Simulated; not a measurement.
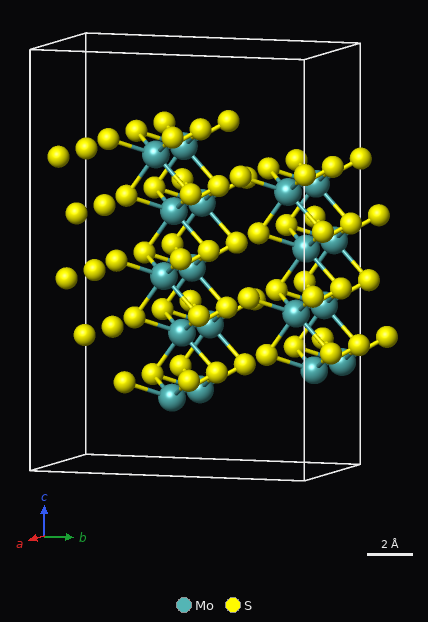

*The structure as given in the input (ball-and-stick view of the 2 × 1 repeat of the cell, with the vacuum cut short, seen slightly off an axis; bonded neighbours outside the cell are drawn too). An atom can appear more than once, as a periodic image.*

Near neighbours in the periodic cell (some may lie outside the picture): Mo has 4 S at 2.39 Å; S has 3 Mo at 2.39 Å; Mo has 6 S at 2.39 Å; S has 2 Mo at 2.39 Å.

MoS$_{2}$: geometry relaxation (part 1 of 5)

The run: geometry relaxation of MoS$_{2}$ (slab, 27 atoms in the cell). Method and program: DFT PBEsol, scalar-relativistic, plane waves, PAW, no spin polarisation.

The structure derives from an entry of the Crystallography Open Database. It belongs to a series of runs on one base structure; here: (0 2 1) slab, atoms relaxed.

## Input file
```yaml
crystal:
  lattice:
    - [3.1431208327, 0.0, 0.0]
    - [-1.5715604164, 12.5992948047, 0.0]
    - [0.0, 0.0, 26.8769959196]
  atoms:
    - { symbol: Mo, position: [0.7461091109, 0.4922182218, 0.2790490434] }
    - { symbol: S, position: [0.1818310289, 0.3636620578, 0.3085447108] }
    - { symbol: S, position: [0.305179872, 0.610359744, 0.3168946614] }
    - { symbol: Mo, position: [0.4922194683, 0.9844389366, 0.3295560803] }
    - { symbol: S, position: [0.9279413863, 0.8558827726, 0.3590517477] }
    - { symbol: S, position: [0.0512902294, 0.1025804588, 0.3674016983] }
    - { symbol: Mo, position: [0.2383298257, 0.4766596515, 0.3800631172] }
    - { symbol: S, position: [0.6740517437, 0.3481034875, 0.4095587847] }
    - { symbol: S, position: [0.7974005868, 0.5948011737, 0.4179087352] }
    - { symbol: Mo, position: [0.9844401832, 0.9688803663, 0.4305701541] }
    - { symbol: S, position: [0.4201621012, 0.8403242023, 0.4600658216] }
    - { symbol: S, position: [0.5435109443, 0.0870218885, 0.4684157721] }
    - { symbol: Mo, position: [0.7305505406, 0.4611010812, 0.481077191] }
    - { symbol: S, position: [0.1662724586, 0.3325449172, 0.5105728585] }
    - { symbol: S, position: [0.2896213017, 0.5792426034, 0.518922809] }
    - { symbol: Mo, position: [0.476660898, 0.953321796, 0.5315842279] }
    - { symbol: S, position: [0.912382816, 0.824765632, 0.5610798954] }
    - { symbol: S, position: [0.0357316591, 0.0714633182, 0.5694298459] }
    - { symbol: Mo, position: [0.2227712554, 0.4455425108, 0.5820912648] }
    - { symbol: S, position: [0.6584931734, 0.3169863468, 0.6115869323] }
    - { symbol: S, position: [0.7818420165, 0.563684033, 0.6199368828] }
    - { symbol: Mo, position: [0.9688816128, 0.9377632257, 0.6325983017] }
    - { symbol: S, position: [0.4046035308, 0.8092070617, 0.6620939692] }
    - { symbol: S, position: [0.5279523739, 0.0559047479, 0.6704439197] }
    - { symbol: Mo, position: [0.7149919703, 0.4299839405, 0.6831053386] }
    - { symbol: S, position: [0.1507138883, 0.3014277765, 0.7126010061] }
    - { symbol: S, position: [0.2740627314, 0.5481254627, 0.7209509566] }
basis:
  ecutwfc: 420
kpoints:
  mp_grid: { grid: [9, 2, 1] }
hamiltonian:
  xc: pbesol
scf:
  occupations: { method: gaussian, width: 0.05 }
output:
  forces: true
  eigenvalues: true
relax:
  adjacent_minimum: "off"
  f_tol: 0.02
  max_steps: 60
efield:
  axis: 3
  dipole_correction: true
  ramp_width: 0.04
```

Hardware: 4 threads of AMD EPYC (Zen 3), 32 GiB of memory available, shared host.

Launched with:
```bash
dft run input.yaml --threads 4 --pin off --max-ram 10240MiB --backend cpu --events-out ev --progress --plain --runs-dir out
```

## The program's output
```
Warning: crystal.symmetry: narrowed to the stabiliser of the k-point mesh — unitary ops 2 → 1; excluded 1 operation that carries a point of the 9×2×1 mesh (shift [0, 0, 0]) off the mesh (the run samples exactly the mesh kpoints.mp_grid names, as under crystal.symmetry.detect: false, and its converged state has the mesh's symmetry, not the crystal's; ε∞, the Born charges and the force constants of a linear response (`dielectric:` by the response, `phonons.method: dfpt`) are averaged over those of the crystal's operations that the state keeps within a tolerance, where `mesh_tensors`, `unaveraged_element` or `gamma_mean_max_change_ev_ang2` stands beside them; a row that `dielectric.field_direction` solves alone is averaged likewise, with nothing beside; a Γ-centred mesh of equal divisions is mapped onto itself by every operation and keeps the whole group, as does a half-shifted one under kpoints.further_shifts: images)
Engine: dft, x86_64-unknown-linux-gnu
Pseudopotentials: kind: paw
Pseudopotential: Mo, paw, valence charge 14, recommended cutoff 420 eV (normal), Mo.paw
Pseudopotential: S, paw, valence charge 6, recommended cutoff 420 eV (normal), S.paw
Functional definition: PBEsol
  exchange = pbesol_x
  correlation = pbesol_c
Crystal: 27 atoms, lattice volume = 1064.359 Å³
Basis set: ecut = 420 eV, 20835 PW (Γ), exchange–correlation on 48×180×360 points (8 copies of the dense FFT grid, shifted against one another)
Bands: 144, of which v1, the nominal top of the filled ones, is band 117 counted from 1 (116 counted from 0)
Symmetry: 1 space group operations
k-points: 10 of 18 (time reversal used)
Non-local potential: Mo, projectors of the file, l = 0: 3, l = 1: 2, l = 2: 2, l = 3: 1
Non-local potential: S, projectors of the file, l = 0: 2, l = 1: 2, l = 2: 2
PAW form: soft (Blöchl's): semilocal exchange-correlation on the pseudo side does not see the compensation charge
PAW frozen core: Mo, regenerated for the run's functional, and the local potential with it (the file was generated under x = pbe(κ = 0.804, μ = 0.2195149727645171), c = pbe(β = 0.06672455060314922))
PAW frozen core: S, regenerated for the run's functional, and the local potential with it (the file was generated under x = pbe(κ = 0.804, μ = 0.2195149727645171), c = pbe(β = 0.06672455060314922))
PAW one-centre angular grid: Mo, 590 points (default); XC on 64 Gauss nodes
PAW one-centre angular grid: S, 110 points (default); XC on 64 Gauss nodes
Initial density: superposition of atomic densities (neutral atoms: chi_scale 0, normalization atom), corrected by the library's trained network
Initial wavefunctions: pseudopotential atomic-orbital guess
Functional: x = pbesol(κ = 0.804, μ = 0.12345679012345678), c = pbesol(β = 0.046)
SCF iter   1: F=—  HF=-60021.491487 eV  |F-HF|=—  |Δ(HF+E_count)|=         —  Δρ=6.59e-3  dr2=2.55e0  ethr=1.77e-3  p=-0.506 e·Å  D=-8.61e-2 V/Å  ΔV_dip=2.31 eV  dr2_dipole=2.21e-1  V_vac-E_F(+/−)=5.93/3.62 eV  ⟨swp⟩=8.1  Hψ=6616  notcnv=0  defer=74
efield: sawtooth ramp at fractional position 0.9800 (placed from the atoms, in the widest stretch of the axis that holds none; the zero of the levels goes with the place), width 0.0400; the density the first Hamiltonian is built on has a dipole p = -0.506 e·Å; the dipole correction subtracts the counter field D = -8.61e-2 V/Å, which shifts the + side's vacuum level by +2.31 eV against the − side's; the planar-averaged density in the ramp window peaks in size at 1.1e-5 e/Å³
preconditioner: auto → LDOS  [metal: Δε(μ)=0.040 eV  Ē_g=7.294 eV  σ=0.050 eV  W_gap=0.40  n_scr=146 (ndim 8)  ℏωp=14.5 eV  f_vac=0.499  D(μ)=19.96/eV (n_scr^D=88)  β→1.0]
SCF iter   2: F=—  HF=-60021.525072 eV  |F-HF|=—  |Δ(HF+E_count)|=   3.36e-2  Δρ=7.34e-3  dr2=3.19e0  ethr=1.09e-3  p=-0.504 e·Å  D=-8.56e-2 V/Å  ΔV_dip=2.30 eV  dr2_dipole=6.99e-1  V_vac-E_F(+/−)=6.19/3.88 eV  ⟨swp⟩=2.5  Hψ=2103  notcnv=0  defer=193
SCF iter   3: F=—  HF=-60021.407601 eV  |F-HF|=—  |Δ(HF+E_count)|=   1.17e-1  Δρ=1.58e-3  dr2=8.96e-2  ethr=1.09e-3  p=-0.515 e·Å  D=-8.75e-2 V/Å  ΔV_dip=2.35 eV  dr2_dipole=8.19e-3  V_vac-E_F(+/−)=6.17/3.82 eV  ⟨swp⟩=2.4  Hψ=1743  notcnv=0  defer=193
SCF iter   4: F=—  HF=-60021.414571 eV  |F-HF|=—  |Δ(HF+E_count)|=   6.97e-3  Δρ=1.75e-3  dr2=1.10e-1  ethr=3.83e-5  p=-0.517 e·Å  D=-8.79e-2 V/Å  ΔV_dip=2.36 eV  dr2_dipole=8.97e-3  V_vac-E_F(+/−)=6.20/3.84 eV  ⟨swp⟩=2.7  Hψ=2609  notcnv=0  defer=192
SCF iter   5: F=—  HF=-60021.405276 eV  |F-HF|=—  |Δ(HF+E_count)|=   9.29e-3  Δρ=6.08e-4  dr2=2.37e-2  ethr=3.83e-5  p=-0.517 e·Å  D=-8.79e-2 V/Å  ΔV_dip=2.36 eV  dr2_dipole=7.78e-3  V_vac-E_F(+/−)=6.22/3.86 eV  ⟨swp⟩=2.1  Hψ=1938  notcnv=0  defer=192
SCF iter   6: F=—  HF=-60021.404407 eV  |F-HF|=—  |Δ(HF+E_count)|=   8.69e-4  Δρ=3.06e-4  dr2=4.84e-3  ethr=1.01e-5  p=-0.517 e·Å  D=-8.78e-2 V/Å  ΔV_dip=2.36 eV  dr2_dipole=3.99e-4  V_vac-E_F(+/−)=6.23/3.87 eV  ⟨swp⟩=1.9  Hψ=1843  notcnv=0  defer=190
SCF iter   7: F=—  HF=-60021.404400 eV  |F-HF|=—  |Δ(HF+E_count)|=   6.39e-6  Δρ=1.56e-4  dr2=1.07e-3  ethr=2.07e-6  p=-0.516 e·Å  D=-8.77e-2 V/Å  ΔV_dip=2.36 eV  dr2_dipole=5.47e-5  V_vac-E_F(+/−)=6.24/3.88 eV  ⟨swp⟩=1.8  Hψ=1639  notcnv=0  defer=190
SCF iter   8: F=—  HF=-60021.404411 eV  |F-HF|=—  |Δ(HF+E_count)|=   1.11e-5  Δρ=8.17e-5  dr2=2.98e-4  ethr=4.57e-7  p=-0.514 e·Å  D=-8.74e-2 V/Å  ΔV_dip=2.35 eV  dr2_dipole=5.65e-5  V_vac-E_F(+/−)=6.24/3.89 eV  ⟨swp⟩=2.0  Hψ=1705  notcnv=0  defer=190
SCF iter   9: F=—  HF=-60021.404419 eV  |F-HF|=—  |Δ(HF+E_count)|=   7.47e-6  Δρ=6.61e-5  dr2=2.80e-4  ethr=1.27e-7  p=-0.512 e·Å  D=-8.71e-2 V/Å  ΔV_dip=2.34 eV  dr2_dipole=1.06e-4  V_vac-E_F(+/−)=6.24/3.90 eV  ⟨swp⟩=2.0  Hψ=1838  notcnv=0  defer=190
SCF iter  10: F=—  HF=-60021.404412 eV  |F-HF|=—  |Δ(HF+E_count)|=   6.98e-6  Δρ=4.15e-5  dr2=5.57e-5  ethr=1.20e-7  p=-0.511 e·Å  D=-8.69e-2 V/Å  ΔV_dip=2.34 eV  dr2_dipole=6.77e-8  V_vac-E_F(+/−)=6.24/3.90 eV  ⟨swp⟩=1.3  Hψ=1249  notcnv=0  defer=190
SCF iter  11: F=—  HF=-60021.404411 eV  |F-HF|=—  |Δ(HF+E_count)|=   5.97e-7  Δρ=2.87e-5  dr2=3.73e-5  ethr=2.38e-8  p=-0.511 e·Å  D=-8.68e-2 V/Å  ΔV_dip=2.33 eV  dr2_dipole=4.42e-6  V_vac-E_F(+/−)=6.24/3.91 eV  ⟨swp⟩=2.0  Hψ=1565  notcnv=0  defer=190
SCF iter  12: F=—  HF=-60021.404411 eV  |F-HF|=—  |Δ(HF+E_count)|=   5.77e-7  Δρ=2.16e-5  dr2=2.25e-5  ethr=1.59e-8  p=-0.511 e·Å  D=-8.68e-2 V/Å  ΔV_dip=2.33 eV  dr2_dipole=4.48e-6  V_vac-E_F(+/−)=6.24/3.91 eV  ⟨swp⟩=2.0  Hψ=1344  notcnv=0  defer=190
SCF iter  13: F=—  HF=-60021.404410 eV  |F-HF|=—  |Δ(HF+E_count)|=   5.17e-7  Δρ=1.43e-5  dr2=1.01e-5  ethr=9.61e-9  p=-0.510 e·Å  D=-8.68e-2 V/Å  ΔV_dip=2.33 eV  dr2_dipole=2.45e-6  V_vac-E_F(+/−)=6.24/3.91 eV  ⟨swp⟩=1.7  Hψ=1362  notcnv=0  defer=190
SCF iter  14: F=-60021.404407 eV  HF=-60021.404410 eV  |F-HF|=3.56e-6  |Δ(HF+E_count)|=   5.66e-8  Δρ=1.06e-5  dr2=4.11e-6  ethr=4.27e-9  p=-0.510 e·Å  D=-8.68e-2 V/Å  ΔV_dip=2.33 eV  dr2_dipole=2.46e-9  V_vac-E_F(+/−)=6.24/3.91 eV  ⟨swp⟩=13.9  Hψ=6331  notcnv=0
SCF 1 converged in 14 iterations: F = -60021.404407 eV  dr2 = 4.11e-6
  greatest PAW one-centre occupation: 0.999 electrons in one spin orbital (limit 2), on the Mo atom at site 9 (counted from 0), in its partial waves of l = 0
relax step   1: F+E_penalty+E_count = -60021.40440664 eV  Δ(F+E_penalty+E_count) = +0.000e0 eV  max|allowed force component| = 1.655e0 eV/Å  Δτ_max = 0.0000 Å  (14 SCF iters, dr2 threshold 1.00e-5 eV, accepted)
Initial density: handed on by an earlier stage of this run
Initial wavefunctions: those handed on with the density
iter 1 solved again at ethr=2.36e-3 eV; its pass at ethr=3.10e-3 eV (dr2=5.52e0 eV) is discarded
SCF iter   1: F=—  HF=-60021.729742 eV  |F-HF|=—  |Δ(HF+E_count)|=         —  Δρ=9.01e-3  dr2=5.87e0  ethr=2.36e-3  p=-0.510 e·Å  D=-8.68e-2 V/Å  ΔV_dip=2.33 eV  dr2_dipole=3.59e0  V_vac-E_F(+/−)=6.08/3.75 eV  ⟨swp⟩=1.5  Hψ=5009  notcnv=0  defer=147
efield: sawtooth ramp at fractional position 0.9800 (handed on by an earlier solve), width 0.0400; the density the first Hamiltonian is built on has a dipole p = -0.510 e·Å; the dipole correction subtracts the counter field D = -8.68e-2 V/Å, which shifts the + side's vacuum level by +2.33 eV against the − side's; the planar-averaged density in the ramp window peaks in size at 1.3e-6 e/Å³
preconditioner: auto → LDOS  [metal: Δε(μ)=0.016 eV  Ē_g=7.381 eV  σ=0.050 eV  W_gap=0.18  n_scr=146 (ndim 8)  ℏωp=14.5 eV  f_vac=0.499  D(μ)=25.37/eV (n_scr^D=136)  β→1.0]
SCF iter   2: F=—  HF=-60021.645010 eV  |F-HF|=—  |Δ(HF+E_count)|=   8.47e-2  Δρ=4.29e-3  dr2=9.49e-1  ethr=2.36e-3  p=-0.450 e·Å  D=-7.65e-2 V/Å  ΔV_dip=2.06 eV  dr2_dipole=7.51e-2  V_vac-E_F(+/−)=5.97/3.91 eV  ⟨swp⟩=2.0  Hψ=1408  notcnv=0  defer=147
SCF iter   3: F=—  HF=-60021.629575 eV  |F-HF|=—  |Δ(HF+E_count)|=   1.54e-2  Δρ=2.99e-3  dr2=3.28e-1  ethr=4.06e-4  p=-0.443 e·Å  D=-7.54e-2 V/Å  ΔV_dip=2.03 eV  dr2_dipole=8.22e-2  V_vac-E_F(+/−)=5.95/3.93 eV  ⟨swp⟩=2.9  Hψ=1944  notcnv=0  defer=188
SCF iter   4: F=—  HF=-60021.616595 eV  |F-HF|=—  |Δ(HF+E_count)|=   1.30e-2  Δρ=2.12e-3  dr2=1.52e-1  ethr=1.40e-4  p=-0.430 e·Å  D=-7.31e-2 V/Å  ΔV_dip=1.97 eV  dr2_dipole=1.48e-2  V_vac-E_F(+/−)=5.94/3.98 eV  ⟨swp⟩=2.1  Hψ=2175  notcnv=0  defer=190
SCF iter   5: F=—  HF=-60021.603580 eV  |F-HF|=—  |Δ(HF+E_count)|=   1.30e-2  Δρ=5.99e-4  dr2=1.31e-2  ethr=6.51e-5  p=-0.426 e·Å  D=-7.25e-2 V/Å  ΔV_dip=1.95 eV  dr2_dipole=3.57e-3  V_vac-E_F(+/−)=5.94/3.99 eV  ⟨swp⟩=2.3  Hψ=2098  notcnv=0  defer=188
SCF iter   6: F=—  HF=-60021.603437 eV  |F-HF|=—  |Δ(HF+E_count)|=   1.43e-4  Δρ=2.74e-4  dr2=2.08e-3  ethr=5.59e-6  p=-0.421 e·Å  D=-7.16e-2 V/Å  ΔV_dip=1.92 eV  dr2_dipole=4.66e-4  V_vac-E_F(+/−)=5.94/4.02 eV  ⟨swp⟩=2.0  Hψ=2057  notcnv=0  defer=186
SCF iter   7: F=—  HF=-60021.603720 eV  |F-HF|=—  |Δ(HF+E_count)|=   2.83e-4  Δρ=1.18e-4  dr2=4.30e-4  ethr=8.89e-7  p=-0.417 e·Å  D=-7.09e-2 V/Å  ΔV_dip=1.91 eV  dr2_dipole=6.04e-5  V_vac-E_F(+/−)=5.94/4.03 eV  ⟨swp⟩=2.0  Hψ=1619  notcnv=0  defer=186
SCF iter   8: F=—  HF=-60021.603825 eV  |F-HF|=—  |Δ(HF+E_count)|=   1.06e-4  Δρ=6.34e-5  dr2=1.43e-4  ethr=1.84e-7  p=-0.415 e·Å  D=-7.05e-2 V/Å  ΔV_dip=1.89 eV  dr2_dipole=2.46e-6  V_vac-E_F(+/−)=5.94/4.05 eV  ⟨swp⟩=2.0  Hψ=1678  notcnv=0  defer=186
SCF iter   9: F=-60021.603793 eV  HF=-60021.603840 eV  |F-HF|=4.62e-5  |Δ(HF+E_count)|=   1.42e-5  Δρ=3.82e-5  dr2=5.78e-5  ethr=4.27e-8  p=-0.413 e·Å  D=-7.03e-2 V/Å  ΔV_dip=1.89 eV  dr2_dipole=6.85e-7  V_vac-E_F(+/−)=5.94/4.05 eV  ⟨swp⟩=12.6  Hψ=7247  notcnv=0
SCF 2 converged in 9 iterations: F = -60021.603793 eV  dr2 = 5.78e-5
  greatest PAW one-centre occupation: 0.999 electrons in one spin orbital (limit 2), on the Mo atom at site 0 (counted from 0), in its partial waves of l = 0
relax step   2: F+E_penalty+E_count = -60021.60379325 eV  Δ(F+E_penalty+E_count) = -1.994e-1 eV  max|allowed force component| = 8.496e-1 eV/Å  Δτ_max = 0.1919 Å  (9 SCF iters, dr2 threshold 1.00e-4 eV, accepted)
[... from here on the SCF iterations and repeated set-up lines of each step are left out, up to the last step ...]
SCF 3 converged in 10 iterations: F = -60021.737024 eV  dr2 = 2.95e-5
relax step   3: F+E_penalty+E_count = -60021.73702445 eV  Δ(F+E_penalty+E_count) = -1.332e-1 eV  max|allowed force component| = 1.760e-1 eV/Å  Δτ_max = 0.1355 Å  (10 SCF iters, dr2 threshold 4.51e-5 eV, accepted)
SCF 4 converged in 12 iterations: F = -60021.749482 eV  dr2 = 1.68e-6
relax step   4: F+E_penalty+E_count = -60021.74948160 eV  Δ(F+E_penalty+E_count) = -1.246e-2 eV  max|allowed force component| = 7.100e-2 eV/Å  Δτ_max = 0.0599 Å  (12 SCF iters, dr2 threshold 1.94e-6 eV, accepted)
SCF 5 converged in 15 iterations: F = -60021.758886 eV  dr2 = 5.49e-8
relax step   5: F+E_penalty+E_count = -60021.75888617 eV  Δ(F+E_penalty+E_count) = -9.405e-3 eV  max|allowed force component| = 6.605e-2 eV/Å  Δτ_max = 0.0561 Å  (15 SCF iters, accepted)
SCF 6 converged in 13 iterations: F = -60021.773725 eV  dr2 = 5.52e-7
relax step   6: F+E_penalty+E_count = -60021.77372457 eV  Δ(F+E_penalty+E_count) = -1.484e-2 eV  max|allowed force component| = 1.142e-1 eV/Å  Δτ_max = 0.0970 Å  (13 SCF iters, dr2 threshold 7.10e-7 eV, accepted)
SCF 7 converged in 11 iterations: F = -60021.786460 eV  dr2 = 5.40e-6
relax step   7: F+E_penalty+E_count = -60021.78646020 eV  Δ(F+E_penalty+E_count) = -1.274e-2 eV  max|allowed force component| = 2.097e-1 eV/Å  Δτ_max = 0.1936 Å  (11 SCF iters, dr2 threshold 1.13e-5 eV, accepted)
SCF 8 converged in 11 iterations: F = -60021.809818 eV  dr2 = 1.15e-5
relax step   8: F+E_penalty+E_count = -60021.80981826 eV  Δ(F+E_penalty+E_count) = -2.336e-2 eV  max|allowed force component| = 3.748e-1 eV/Å  Δτ_max = 0.2000 Å  (11 SCF iters, dr2 threshold 4.40e-5 eV, accepted)
SCF 9 converged in 8 iterations: F = -60021.834135 eV  dr2 = 6.94e-5
relax step   9: F+E_penalty+E_count = -60021.83413486 eV  Δ(F+E_penalty+E_count) = -2.432e-2 eV  max|allowed force component| = 1.103e-1 eV/Å  Δτ_max = 0.0604 Å  (8 SCF iters, dr2 threshold 1.00e-4 eV, accepted)
SCF 10 converged in 13 iterations: F = -60021.843708 eV  dr2 = 6.73e-7
relax step  10: F+E_penalty+E_count = -60021.84370798 eV  Δ(F+E_penalty+E_count) = -9.573e-3 eV  max|allowed force component| = 1.308e-1 eV/Å  Δτ_max = 0.0824 Å  (13 SCF iters, dr2 threshold 1.05e-6 eV, accepted)
SCF 11 converged in 14 iterations: F = -60021.848963 eV  dr2 = 7.31e-7
relax step  11: F+E_penalty+E_count = -60021.84896304 eV  Δ(F+E_penalty+E_count) = -5.255e-3 eV  max|allowed force component| = 1.740e-1 eV/Å  Δτ_max = 0.1702 Å  (14 SCF iters, dr2 threshold 1.48e-6 eV, accepted)
SCF 12 converged in 9 iterations: F = -60021.873059 eV  dr2 = 9.26e-6
relax step  12: F+E_penalty+E_count = -60021.87305886 eV  Δ(F+E_penalty+E_count) = -2.410e-2 eV  max|allowed force component| = 1.937e-1 eV/Å  Δτ_max = 0.0768 Å  (9 SCF iters, dr2 threshold 3.03e-5 eV, accepted)
SCF 13 converged in 13 iterations: F = -60021.949068 eV  dr2 = 9.25e-6
relax step  13: F+E_penalty+E_count = -60021.94906843 eV  Δ(F+E_penalty+E_count) = -7.601e-2 eV  max|allowed force component| = 3.731e-1 eV/Å  Δτ_max = 0.1981 Å  (13 SCF iters, dr2 threshold 3.75e-5 eV, accepted)
SCF 14 converged in 7 iterations: F = -60021.991998 eV  dr2 = 7.75e-5
relax step  14: F+E_penalty+E_count = -60021.99199804 eV  Δ(F+E_penalty+E_count) = -4.293e-2 eV  max|allowed force component| = 4.999e-1 eV/Å  Δτ_max = 0.1943 Å  (7 SCF iters, dr2 threshold 1.00e-4 eV, accepted)
SCF 15 converged in 11 iterations: F = -60022.028373 eV  dr2 = 6.47e-5
relax step  15: F+E_penalty+E_count = -60022.02837288 eV  Δ(F+E_penalty+E_count) = -3.637e-2 eV  max|allowed force component| = 2.029e-1 eV/Å  Δτ_max = 0.1478 Å  (11 SCF iters, dr2 threshold 1.00e-4 eV, accepted)
SCF 16 converged in 10 iterations: F = -60022.052898 eV  dr2 = 2.66e-6
relax step  16: F+E_penalty+E_count = -60022.05289804 eV  Δ(F+E_penalty+E_count) = -2.453e-2 eV  max|allowed force component| = 9.825e-2 eV/Å  Δτ_max = 0.0728 Å  (10 SCF iters, dr2 threshold 6.79e-6 eV, accepted)
SCF 17 converged in 10 iterations: F = -60022.056749 eV  dr2 = 1.07e-6
relax step  17: F+E_penalty+E_count = -60022.05674916 eV  Δ(F+E_penalty+E_count) = -3.851e-3 eV  max|allowed force component| = 9.726e-2 eV/Å  Δτ_max = 0.0525 Å  (10 SCF iters, dr2 threshold 1.59e-6 eV, accepted)
SCF 18 converged in 9 iterations: F = -60022.059512 eV  dr2 = 5.51e-7
relax step  18: F+E_penalty+E_count = -60022.05951187 eV  Δ(F+E_penalty+E_count) = -2.763e-3 eV  max|allowed force component| = 2.283e-2 eV/Å  Δτ_max = 0.0214 Å  (9 SCF iters, dr2 threshold 2.22e-6 eV, accepted)
```

The PBEsol relaxation behind this (27 atoms in its input) took 15 min (wall time) on 4 threads of AMD EPYC 7R43 (Zen 3). The machine was shared with other jobs. The program was a development build.
